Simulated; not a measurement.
## Run report: AlNi2, single-point calculation

AlNi2 (6 atoms in the cell), computed with DFT, PBEsol, plane waves, PAW, no spin polarisation.

The structure derives from a Materials Project entry. Figures and captions count atoms from 1; the log counts them from 0 in places.

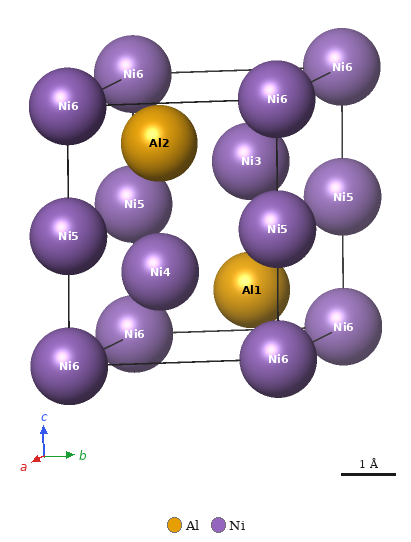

Figure 1. The structure (spheres-only view of the cell of the calculation, seen slightly off an axis; atoms are numbered from 1 in the order of the input).

## Summary

```csv
quantity,value
outcome,converged
space group (tolerance 0.01 Å),P-1 (2)
electrons treated,78
free energy,−24271.9440 eV
Fermi energy,15.600 eV
gap on the k-point mesh,none (metallic)
pressure,0.26 GPa
largest force (length of the vector),0.003 eV/Å
hardware,"1 thread of Arm Neoverse V2, 24 GiB of memory available, shared host"
wall time,53 s
peak memory,1.1 GiB
```

## Notes

Settings chosen away from the usual ones: basis.ecutwfc set to 350 eV (from 420). These settings are looser than, or depart from, a standard set-up, so the numbers are not reference values for this system. Warnings of the run: the cutoff is below the recommended one. The run has no spin polarisation, so a magnetic state may lie lower.

## The input
```yaml
crystal:
  lattice:
    - [3.9748989558, 0.0, 0.0]
    - [-1.9874494779, 3.4423634732, 0.0]
    - [0.0981208886, 0.0, 4.9060444314]
  atoms:
    - { symbol: Al, position: [0.3323685391, 0.6667016894, 0.1926617841] }
    - { symbol: Al, position: [0.6676314609, 0.3332983106, 0.8073382159] }
    - { symbol: Ni, position: [0.3347939446, 0.6665556936, 0.6876181478] }
    - { symbol: Ni, position: [0.6652060554, 0.3334443064, 0.3123818522] }
    - { symbol: Ni, position: [0.0, 0.0, 0.5] }
    - { symbol: Ni, position: [0.0, 0.0, 0.0] }
basis:
  ecutwfc: "350 eV"
kpoints:
  mp_grid: { grid: [12, 12, 8] }
hamiltonian:
  xc: pbesol
scf:
  occupations: { method: gaussian, width: 0.1 }
output:
  forces: true
  eigenvalues: true
  stress: true
```

Command:
```bash
dft run input.yaml --threads 1 --pin off --max-ram 2560MiB --backend cpu --events-out ev --progress --plain --runs-dir out
```

## Log
```
Warning: basis.ecutwfc = 350 eV is below the records' recommended 420 eV, and the density's cutoff is lower with it unless basis.ecutrho_ratio is high enough to keep the records' density cutoff: compare with a run at a higher cutoff
Engine: dft, aarch64-unknown-linux-gnu
Pseudopotentials: kind: paw
Pseudopotential: Al, paw, valence charge 3, recommended cutoff 420 eV (normal), Al.paw
Pseudopotential: Ni, paw, valence charge 18, recommended cutoff 420 eV (normal), Ni.paw
Functional definition: PBEsol
  exchange = pbesol_x
  correlation = pbesol_c
Crystal: 6 atoms, lattice volume = 67.130 Å³
Basis set: ecut = 350 eV, 997 PW (Γ), exchange–correlation on 50×50×60 points (8 copies of the dense FFT grid, shifted against one another)
Bands: 47, of which v1, the nominal top of the filled ones, is band 39 counted from 1 (38 counted from 0)
Symmetry: 2 space group operations
Space group: P-1 (ITA 2), of the structure as read, at distance tolerance 4.1e-5 Å
k-points: 580 of 1152
Non-local potential: Al, projectors of the file, l = 0: 2, l = 1: 2, l = 2: 1
Non-local potential: Ni, projectors of the file, l = 0: 3, l = 1: 2, l = 2: 3, l = 3: 1
PAW form: soft (Blöchl's): semilocal exchange-correlation on the pseudo side does not see the compensation charge
PAW frozen core: Al, regenerated for the run's functional, and the local potential with it (the file was generated under x = pbe(κ = 0.804, μ = 0.2195149727645171), c = pbe(β = 0.06672455060314922))
PAW frozen core: Ni, regenerated for the run's functional, and the local potential with it (the file was generated under x = pbe(κ = 0.804, μ = 0.2195149727645171), c = pbe(β = 0.06672455060314922))
PAW one-centre angular grid: Al, 110 points (default); XC on 64 Gauss nodes
PAW one-centre angular grid: Ni, 590 points (default); XC on 64 Gauss nodes
Initial density: superposition of atomic densities (neutral atoms: chi_scale 0, normalization atom), corrected by the library's trained network
Initial wavefunctions: pseudopotential atomic-orbital guess
Functional: x = pbesol(κ = 0.804, μ = 0.12345679012345678), c = pbesol(β = 0.046)
SCF iter   1: F=—  HF=-24271.984552 eV  |F-HF|=—  |Δ(HF+E_count)|=         —  Δρ=2.41e-2  dr2=2.45e-1  ethr=1.77e-3  ⟨swp⟩=5.9  Hψ=101810  notcnv=0  defer=286
preconditioner: auto → Kerker (q_TF=auto, 2.797 Å⁻¹)  [metal: Δε(μ)=0.001 eV  Ē_g=6.912 eV  σ=0.100 eV  W_gap=0.01  n_scr=22 (ndim 8)  ℏωp=30.7 eV  f_vac=0.000  D(μ)=2.95/eV (n_scr^D=22)]
SCF iter   2: F=—  HF=-24271.945551 eV  |F-HF|=—  |Δ(HF+E_count)|=   3.90e-2  Δρ=5.10e-3  dr2=1.62e-2  ethr=3.14e-4  ⟨swp⟩=3.0  Hψ=46156  notcnv=0  defer=1254
SCF iter   3: F=—  HF=-24271.944217 eV  |F-HF|=—  |Δ(HF+E_count)|=   1.33e-3  Δρ=1.53e-3  dr2=1.97e-3  ethr=2.08e-5  ⟨swp⟩=1.0  Hψ=26012  notcnv=0  defer=1254
SCF iter   4: F=—  HF=-24271.944057 eV  |F-HF|=—  |Δ(HF+E_count)|=   1.60e-4  Δρ=2.31e-4  dr2=3.65e-5  ethr=2.53e-6  ⟨swp⟩=1.1  Hψ=27182  notcnv=0  defer=1254
SCF iter   5: F=—  HF=-24271.944012 eV  |F-HF|=—  |Δ(HF+E_count)|=   4.50e-5  Δρ=1.28e-4  dr2=7.66e-6  ethr=4.68e-8  ⟨swp⟩=2.1  Hψ=41588  notcnv=0  defer=1254
SCF iter   6: F=—  HF=-24271.944011 eV  |F-HF|=—  |Δ(HF+E_count)|=   6.30e-7  Δρ=4.84e-5  dr2=1.53e-6  ethr=9.82e-9  ⟨swp⟩=2.2  Hψ=33128  notcnv=0  defer=1254
SCF iter   7: F=-24271.944011 eV  HF=-24271.944011 eV  |F-HF|=7.40e-8  |Δ(HF+E_count)|=   1.14e-7  Δρ=1.09e-5  dr2=8.70e-8  ethr=1.28e-10  ⟨swp⟩=7.6  Hψ=119896  notcnv=0
SCF 1 converged in 7 iterations: F = -24271.944011 eV  dr2 = 8.70e-8
  greatest PAW one-centre occupation: 1.001 electrons in one spin orbital (limit 2), on the Ni atom at site 3 (counted from 0), in its partial waves of l = 1
```

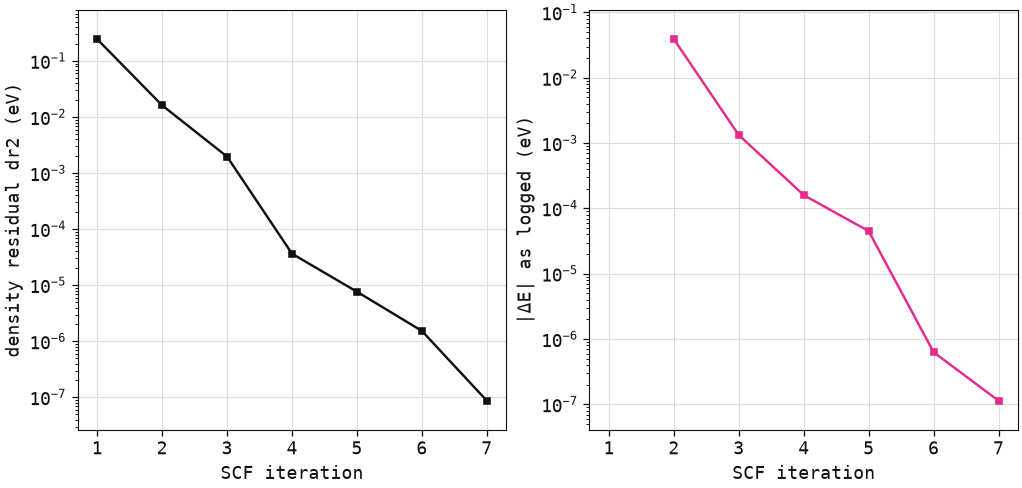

Figure 2. Convergence of the self-consistent field: density residual dr2 and size of the energy change against the SCF iteration. The residual falls at every step.

```
SCF converged after 7 iterations
Free energy (F): -24271.944011 eV
Harris-Foulkes:  -24271.944011 eV  (|F-HF|=7.40e-8)
Internal energy: -24271.930149 eV  (E = F + TS)
E sigma→0 (E₀):  -24271.937080 eV
Entropy (-TS):   -0.013861 eV (-2.310 meV/atom)
Fermi energy:    15.600113 eV
--- Per-component energies (eV) ---
  E_band       = -1248.394128
  E_kinetic    = 1193.671984
  E_local      = -16574.605328  (includes V_loc(G=0)·N_el)
  E_nonlocal   = 2581.554864
  E_hartree    = 7092.070629
  E_xc         = -421.482753
  E_vxc        = -501.834266  (∫ρ·V_xc dr)
  E_paw        = -7304.944748  (= ΣΔE_a)
  E_vpaw       = -2131.318199  (= ΣTr[D̂ρ^β])
  E_aug_tail   = 0.001141  (compensation charges beyond the density's cutoff)
  E_ewald      = -10839.023373
  E_core_change = 0.827433  (= ΣΔE_core)
  E_smearing   = -0.013861  (= −TS)
  E_closure    = -0.000000  (closes the sum)
  Σ components = -24271.944011   (vs F -24271.944011, Δ=0.00e0)
--- Forces (eV/Å), atoms counted from 1 ---
  atom   1  Al    -0.00040216    -0.00002861     0.00192392
  atom   2  Al     0.00040216     0.00002861    -0.00192392
  atom   3  Ni    -0.00191287    -0.00018298    -0.00174812
  atom   4  Ni     0.00191287     0.00018298     0.00174812
  atom   5  Ni     0.00000000     0.00000000     0.00000000
  atom   6  Ni     0.00000000     0.00000000     0.00000000
  max |Σ_I F_I| component: 0.00e0 eV/Å
--- Stress (GPa, compression-positive) ---
        0.309052       1.368051      -0.979006
        1.368051       0.275409      -0.023513
       -0.979007      -0.023513       0.198640
  P = ⅓ Tr σ = 0.2610 GPa (2.610 kbar)
--- Band table (eV; the first three rows and the last of 580) ---
  k-point 0: bands = ["-87.2865", "-87.2119", "-87.2098", "-86.9534", "-47.8561", "-47.8507", "-47.8256", "-47.8038", "-47.7925", "-47.7618", "-47.7581", "-47.7538", "-47.7529", "-47.5044", "-47.4840", "-47.4814", "4.9544", "10.2750", "10.4557", "11.7535", "11.7583", "12.2483", "12.2516", "12.4258", "12.6818", "12.6878", "12.8660", "12.8736", "13.9749", "13.9830", "14.1627", "14.2682", "14.2790", "14.2988", "14.9399", "14.9566", "15.0680", "15.0872", "16.3058", "18.7211", "18.7654", "19.4456", "19.4854", "20.4635", "22.0653", "22.3425", "22.4527"]
  k-point 1: bands = ["-87.2865", "-87.2119", "-87.2098", "-86.9535", "-47.8559", "-47.8506", "-47.8240", "-47.8031", "-47.7925", "-47.7620", "-47.7578", "-47.7540", "-47.7527", "-47.5062", "-47.4839", "-47.4816", "5.0531", "9.3949", "11.1240", "11.7623", "11.7682", "12.1912", "12.1950", "12.5069", "12.7259", "12.7338", "12.8705", "12.8786", "13.9721", "13.9746", "14.1046", "14.3049", "14.3109", "14.4099", "14.9343", "14.9505", "15.0452", "15.0668", "16.5400", "18.8083", "18.8519", "19.4856", "19.5215", "20.4624", "21.8324", "22.0608", "22.2581"]
  k-point 2: bands = ["-87.2864", "-87.2120", "-87.2098", "-86.9535", "-47.8557", "-47.8504", "-47.8203", "-47.8013", "-47.7929", "-47.7625", "-47.7573", "-47.7543", "-47.7523", "-47.5113", "-47.4839", "-47.4819", "5.3447", "8.3838", "11.5805", "11.7815", "11.7894", "12.0954", "12.0998", "12.7307", "12.7548", "12.7651", "12.9139", "12.9208", "13.9778", "13.9890", "14.0540", "14.3730", "14.3846", "14.4313", "14.9197", "14.9350", "14.9838", "15.0116", "17.3493", "19.0520", "19.0922", "19.6025", "19.6245", "20.4659", "21.3851", "21.5516", "21.7527"]
  k-point 579: bands = ["-87.2862", "-87.2107", "-87.2105", "-86.9542", "-47.8566", "-47.8532", "-47.8119", "-47.8035", "-47.7949", "-47.7722", "-47.7550", "-47.7505", "-47.7476", "-47.5163", "-47.4854", "-47.4801", "8.7961", "9.0858", "9.4405", "10.0094", "11.9633", "12.3193", "12.3844", "12.9116", "12.9417", "12.9864", "13.0256", "13.1421", "13.2660", "13.5926", "13.6384", "13.9729", "13.9906", "14.4047", "14.4054", "14.6071", "14.7541", "14.9656", "15.2053", "15.4021", "17.2904", "17.4322", "18.9765", "20.3862", "23.1367", "23.5221", "23.8105"]
```
